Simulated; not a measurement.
# C3H7F2In: single points with varied inputs, part 2 of 2

Gaussian basis; the settings change from run to run. The steps go on from the part before.

## 6. wPBEh/def2-mTZVPP

This run has a point charge of -1.00 e beside it.

Input file in.yaml:

```yaml
crystal:
  periodic: [false, false, false]
  atoms:
    - {symbol: C, position_ang: [-0.676991, -0.336775, 1.315283]}
    - {symbol: C, position_ang: [0.346550, 0.108741, 0.282504]}
    - {symbol: C, position_ang: [0.994666, -1.055944, -0.449414]}
    - {symbol: In, position_ang: [-0.513802, 1.520336, -1.105073]}
    - {symbol: F, position_ang: [0.022983, 1.818545, -2.955231]}
    - {symbol: F, position_ang: [-1.984010, 2.751214, -0.752696]}
    - {symbol: H, position_ang: [-0.194709, -0.989667, 2.052198]}
    - {symbol: H, position_ang: [-1.489667, -0.910626, 0.862647]}
    - {symbol: H, position_ang: [-1.121776, 0.501393, 1.854856]}
    - {symbol: H, position_ang: [1.122731, 0.702112, 0.776449]}
    - {symbol: H, position_ang: [0.258728, -1.661700, -0.984205]}
    - {symbol: H, position_ang: [1.488591, -1.715126, 0.274090]}
    - {symbol: H, position_ang: [1.746716, -0.732493, -1.171408]}
basis:
  gaussian: {orbitals: def2-mTZVPP, point_charges: [{charge: -1.00, position_ang: [4.727, -0.107, -0.809]}]}
hamiltonian: {xc: {name: wPBEh}}
```

On the command line:

```
$ dft run in.yaml --threads 4 --pin off --events-out ev --progress --plain --max-ram 11315MiB
```

Output (excerpt; [...] marks lines left out):

```text
Functional definition: wPBEh
  name "wPBEh"
  cite "Heyd, Scuseria & Ernzerhof, J. Chem. Phys. 118, 8207 (2003) doi:10.1063/1.1564060"
  cite "Krukau, Vydrov, Izmaylov & Scuseria, J. Chem. Phys. 125, 224106 (2006) doi:10.1063/1.2404663"
  cite "Heyd & Scuseria, J. Chem. Phys. 120, 7274 (2004) doi:10.1063/1.1668634"
  cite "Ernzerhof & Perdew, J. Chem. Phys. 109, 3313 (1998) doi:10.1063/1.476928"
  cite "Perdew, Burke & Ernzerhof, Phys. Rev. Lett. 77, 3865 (1996) doi:10.1103/PhysRevLett.77.3865"
  parent pbe
[...]
1719 factors; their error is unknown
113 factors; integrals over basis functions are off by at most 2.7e-7 eV
[...]
mean field -13829.93539051 eV, -508.2407513344 hartree, gradient 1.7e-5 eV, S^2 0.000000; 0 other end points of the search recorded, 0 dependent functions left out
reference -13829.93545980 eV, -508.2407538806 hartree; 32, 32 occupied and 144, 144 virtual orbitals, 1719 factors
Total energy: -13829.93545980 eV, -508.2407538806 hartree
```

Wall time 2.6 s (4 threads of Arm Neoverse V1, shared host).

## 7. PBE-QIDH/def2-TZVPP

in.yaml, as its differences from that of step 6:

```diff
@@ -17,3 +17,4 @@
 basis:
-  gaussian: {orbitals: def2-mTZVPP, point_charges: [{charge: -1.00, position_ang: [4.727, -0.107, -0.809]}]}
-hamiltonian: {xc: {name: wPBEh}}
+  gaussian: {orbitals: def2-TZVPP}
+hamiltonian: {xc: {name: PBE-QIDH}}
+output: {forces: true}
```

The command is unchanged.

Output (excerpt; [...] marks lines left out):

```text
Functional definition: PBE-QIDH
  name "PBE-QIDH"
  cite "Brémond, Sancho-García, Pérez-Jiménez & Adamo, J. Chem. Phys. 141, 031101 (2014) doi:10.1063/1.4890314"
  cite "Perdew, Burke & Ernzerhof, Phys. Rev. Lett. 77, 3865 (1996) doi:10.1103/PhysRevLett.77.3865"
[...]
1996 factors; integrals over basis functions are off by at most 7.0e-4 eV
[...]
mean field -13809.19844298 eV, -507.4786825686 hartree, gradient 4.1e-6 eV, S^2 0.000000; 0 other end points of the search recorded, 0 dependent functions left out
9 core orbitals not correlated: weight in the atoms' cores, before any rotation towards them, 1.000 or more for the frozen orbitals, at most 0.000 for the correlated occupied ones
reference -13809.19846344 eV, -507.4786833204 hartree; 23, 23 occupied and 271, 271 virtual orbitals, 1996 factors
second order -40.13776443 eV of doubles, -0.00000000 eV of singles
[...]
Atom 3 at    -0.513802     1.520336    -1.105073 Å, force    -0.063801     0.063663    -0.083767 eV/Å
Atom 4 at     0.022983     1.818545    -2.955231 Å, force    -0.084732    -0.049763     0.305077 eV/Å
Atom 5 at    -1.984010     2.751214    -0.752696 Å, force     0.242735    -0.201983    -0.055152 eV/Å
Atom 6 at    -0.194709    -0.989667     2.052198 Å, force    -0.078385     0.112322    -0.132283 eV/Å
Atom 7 at    -1.489667    -0.910626     0.862647 Å, force     0.138915     0.101373     0.057511 eV/Å
Atom 8 at    -1.121776     0.501393     1.854856 Å, force     0.077271    -0.130421    -0.098953 eV/Å
Atom 9 at     1.122731     0.702112     0.776449 Å, force    -0.118472    -0.115991    -0.064889 eV/Å
Atom 10 at     0.258728    -1.661700    -0.984205 Å, force     0.108674     0.114248     0.089535 eV/Å
Atom 11 at     1.488591    -1.715126     0.274090 Å, force    -0.089425     0.117375    -0.120574 eV/Å
Atom 12 at     1.746716    -0.732493    -1.171408 Å, force    -0.129954    -0.041382     0.119235 eV/Å
Dipole moment:     0.429597    -0.723643     0.697531 e Å
```

Run time: 29 s. Hardware: 4 threads of Arm Neoverse V1, shared host; peak memory 1.2 GiB.

Largest force 0.321 eV/Å, dipole 5.25 D.

## 8. PBE0-DH/x2c-TZVPPall

This run has multiplicity 3, coordinates scaled by 1.25.

Input file in.yaml:

```yaml
crystal:
  periodic: [false, false, false]
  atoms:
    - {symbol: C, position_ang: [-0.846239, -0.420968, 1.644104]}
    - {symbol: C, position_ang: [0.433188, 0.135926, 0.353130]}
    - {symbol: C, position_ang: [1.243333, -1.319930, -0.561768]}
    - {symbol: In, position_ang: [-0.642252, 1.900420, -1.381341]}
    - {symbol: F, position_ang: [0.028729, 2.273181, -3.694039]}
    - {symbol: F, position_ang: [-2.480013, 3.439018, -0.940870]}
    - {symbol: H, position_ang: [-0.243387, -1.237083, 2.565247]}
    - {symbol: H, position_ang: [-1.862083, -1.138283, 1.078309]}
    - {symbol: H, position_ang: [-1.402219, 0.626741, 2.318570]}
    - {symbol: H, position_ang: [1.403413, 0.877640, 0.970562]}
    - {symbol: H, position_ang: [0.323410, -2.077125, -1.230256]}
    - {symbol: H, position_ang: [1.860739, -2.143908, 0.342613]}
    - {symbol: H, position_ang: [2.183395, -0.915616, -1.464260]}
basis:
  gaussian: {orbitals: x2c-TZVPPall}
magnetization: {spin_polarized: true, initial_magnetization: 2}
hamiltonian: {xc: {name: PBE0-DH}}
```

The command is unchanged.

Output (excerpt; [...] marks lines left out):

```text
Functional definition: PBE0-DH
  name "PBE0-DH"
  cite "Brémond & Adamo, J. Chem. Phys. 135, 024106 (2011) doi:10.1063/1.3604569"
  cite "Perdew, Burke & Ernzerhof, Phys. Rev. Lett. 77, 3865 (1996) doi:10.1103/PhysRevLett.77.3865"
[...]
2111 factors; integrals over basis functions are off by at most 7.8e-4 eV
[...]
mean field -168659.09277414 eV, -6198.1073382106 hartree, gradient 9.6e-6 eV, S^2 2.045442; 6 other end points of the search recorded, 0 dependent functions left out
23 core orbitals not correlated: weight in the atoms' cores, before any rotation towards them, 1.000 or more for the frozen orbitals, at most 0.000 for the correlated occupied ones
reference -168659.09280133 eV, -6198.1073392098 hartree; 24, 22 occupied and 266, 268 virtual orbitals, 2111 factors
second order -45.50195601 eV of doubles, -0.00000000 eV of singles
Total energy: -168664.78054583 eV, -6198.3163599649 hartree
Relativity: scalar
```

It took 50 s on 4 threads of Arm Neoverse V1, shared host; peak memory 1.4 GiB.

⟨S²⟩ 2.045.

## 9. B3LYP/def2-TZVP

Set apart from the defaults: the search for lower states set to full.

Input file in.yaml:

```yaml
crystal:
  periodic: [false, false, false]
  atoms:
    - {symbol: C, position_ang: [-0.676991, -0.336775, 1.315283]}
    - {symbol: C, position_ang: [0.346550, 0.108741, 0.282504]}
    - {symbol: C, position_ang: [0.994666, -1.055944, -0.449414]}
    - {symbol: In, position_ang: [-0.513802, 1.520336, -1.105073]}
    - {symbol: F, position_ang: [0.022983, 1.818545, -2.955231]}
    - {symbol: F, position_ang: [-1.984010, 2.751214, -0.752696]}
    - {symbol: H, position_ang: [-0.194709, -0.989667, 2.052198]}
    - {symbol: H, position_ang: [-1.489667, -0.910626, 0.862647]}
    - {symbol: H, position_ang: [-1.121776, 0.501393, 1.854856]}
    - {symbol: H, position_ang: [1.122731, 0.702112, 0.776449]}
    - {symbol: H, position_ang: [0.258728, -1.661700, -0.984205]}
    - {symbol: H, position_ang: [1.488591, -1.715126, 0.274090]}
    - {symbol: H, position_ang: [1.746716, -0.732493, -1.171408]}
basis:
  gaussian: {orbitals: def2-TZVP}
hamiltonian: {xc: {name: B3LYP}}
scf: {lower_state_search: full}
output: {forces: true}
```

Same command.

Output (excerpt; [...] marks lines left out):

```text
Functional definition: B3LYP
  name "B3LYP"
  cite "Stephens, Devlin, Chabalowski & Frisch, J. Phys. Chem. 98, 11623 (1994) doi:10.1021/j100096a001"
  cite "Becke, Phys. Rev. A 38, 3098 (1988) doi:10.1103/PhysRevA.38.3098"
  cite "Lee, Yang & Parr, Phys. Rev. B 37, 785 (1988) doi:10.1103/PhysRevB.37.785"
  cite "Vosko, Wilk & Nusair, Can. J. Phys. 58, 1200 (1980) doi:10.1139/p80-159"
[...]
1625 factors; their error is unknown
[...]
mean field -13840.35978234 eV, -508.6238406683 hartree, gradient 5.7e-6 eV, S^2 0.000000; 0 other end points of the search recorded, 0 dependent functions left out
[...]
reference -13840.36013301 eV, -508.6238535551 hartree; 32, 32 occupied and 215, 215 virtual orbitals, 1625 factors
Total energy: -13840.36013301 eV, -508.6238535551 hartree
Atom 0 at    -0.676991    -0.336775     1.315283 Å, force    -0.155181    -0.045974     0.154879 eV/Å
[...]
Atom 3 at    -0.513802     1.520336    -1.105073 Å, force     0.044388    -0.048980     0.061921 eV/Å
Atom 4 at     0.022983     1.818545    -2.955231 Å, force     0.086956     0.059003    -0.320701 eV/Å
Atom 5 at    -1.984010     2.751214    -0.752696 Å, force    -0.252991     0.216884     0.051714 eV/Å
Atom 6 at    -0.194709    -0.989667     2.052198 Å, force    -0.015487     0.013312    -0.003975 eV/Å
Atom 7 at    -1.489667    -0.910626     0.862647 Å, force     0.012315     0.012689     0.022421 eV/Å
Atom 8 at    -1.121776     0.501393     1.854856 Å, force     0.009089    -0.030379    -0.003934 eV/Å
Atom 9 at     1.122731     0.702112     0.776449 Å, force    -0.041174    -0.021342    -0.030597 eV/Å
Atom 10 at     0.258728    -1.661700    -0.984205 Å, force     0.026805     0.006381     0.007176 eV/Å
Atom 11 at     1.488591    -1.715126     0.274090 Å, force    -0.000696     0.007017    -0.019756 eV/Å
Atom 12 at     1.746716    -0.732493    -1.171408 Å, force    -0.013898    -0.020321     0.019998 eV/Å
Dipole moment:     0.433408    -0.731910     0.704637 e Å
```

Wall time 6 s (4 threads of Arm Neoverse V1, shared host); peak memory 0.76 GiB.

Largest force 0.337 eV/Å, dipole 5.31 D.

## 10. All runs side by side

```
               level  charge  multiplicity               geometry  functions  energy (eV)     time
 r2SCAN50/def2-TZVPP       0             3                relaxed        303   -13827.775  6.5 min
  r2SCANh/def2-TZVPD       0             1                 shaken        310   -13835.011    8.5 s
  r2SCAN0/def2-TZVPP       0             1                relaxed        303   -13834.167     10 s
     B3LYP5/def2-SVP       0             1                 shaken        131   -13812.695    2.5 s
   wPBEh/def2-mTZVPP       0             1  relaxed, point charge        176   -13829.935    2.6 s
 PBE-QIDH/def2-TZVPP       0             1                relaxed        303   -13822.578     29 s
PBE0-DH/x2c-TZVPPall       0             3                 scaled        313  -168664.781     50 s
     B3LYP/def2-TZVP       0             1                relaxed        247   -13840.360      6 s
```

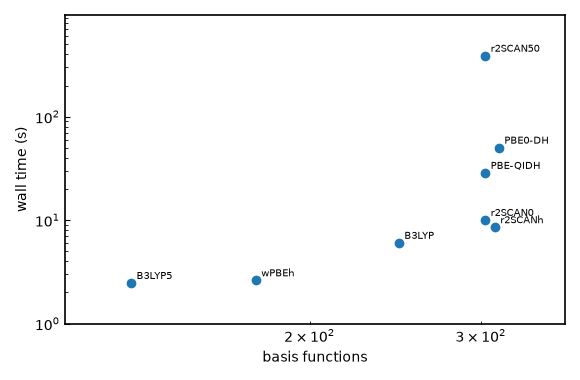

Wall time against the number of basis functions (shared host).

## 11. Outcome

What follows sums up all 2 parts.

| quantity | value |
| --- | --- |
| runs | 8 |
| quickest | B3LYP5/def2-SVP, 2.5 s |
| slowest | r2SCAN50/def2-TZVPP, 6.5 min |
| spread of total energies, same state and geometry | 17.8 eV |
| dipole, same state and geometry | 5.25 to 5.34 D |

In words: r2SCAN50/def2-TZVPP took 157 times as long as B3LYP5/def2-SVP. The jobs differ in tasks and options as well as level. The totals spread over 18 eV; they can't be compared across methods or bases. At the PBE0-D4/def2-TZVP geometry and in the same state, the sound runs without point charges leave forces up to 0.34 eV/Å (B3LYP/def2-TZVP), against 35.9 eV/Å where the atoms were moved. At that geometry and state the dipole changes by 2 % between the lowest and highest value.
